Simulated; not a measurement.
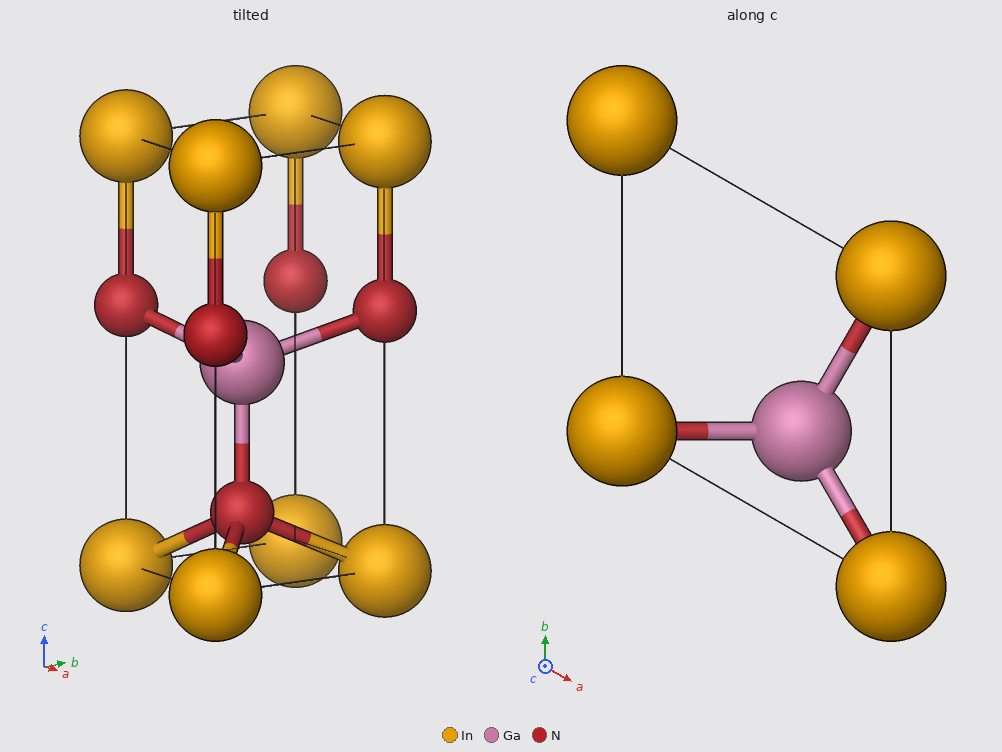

The crystal in a ball-and-stick representation, seen slightly off an axis and along the c axis. The parallelepiped is the conventional unit cell.

InGaN$_{2}$, space group P3m1 (No. 156), a = 3.30 Å, b = 3.30 Å, c = 5.43 Å, α = 90.00°, β = 90.00°, γ = 120.00°.

All computed values are from DFT LDA, scalar-relativistic, plane waves, PAW. Settings: a kinetic-energy cutoff of 420 eV, a 12×12×8 mesh of k-points, no spin polarisation.

How large a gap does the method give, if there is one?

Answer. A semiconductor at this level, with a gap of 0.52 eV on the k-mesh (the true edges may lie between mesh points, so the gap can be somewhat smaller).

The structure comes from a structure listed in the Materials Project. It was relaxed with DFT LDA, scalar-relativistic, plane waves, PAW under a constraint or pressure on the cell, so some stress remains.

Timing: the LDA cell relaxation behind this (4 atoms in its input) took 35 s of wall time on one thread of AMD EPYC 9R45 (Zen 5), with a peak memory of 0.49 GiB. The host was shared, so the time is rough. The program was a development build.
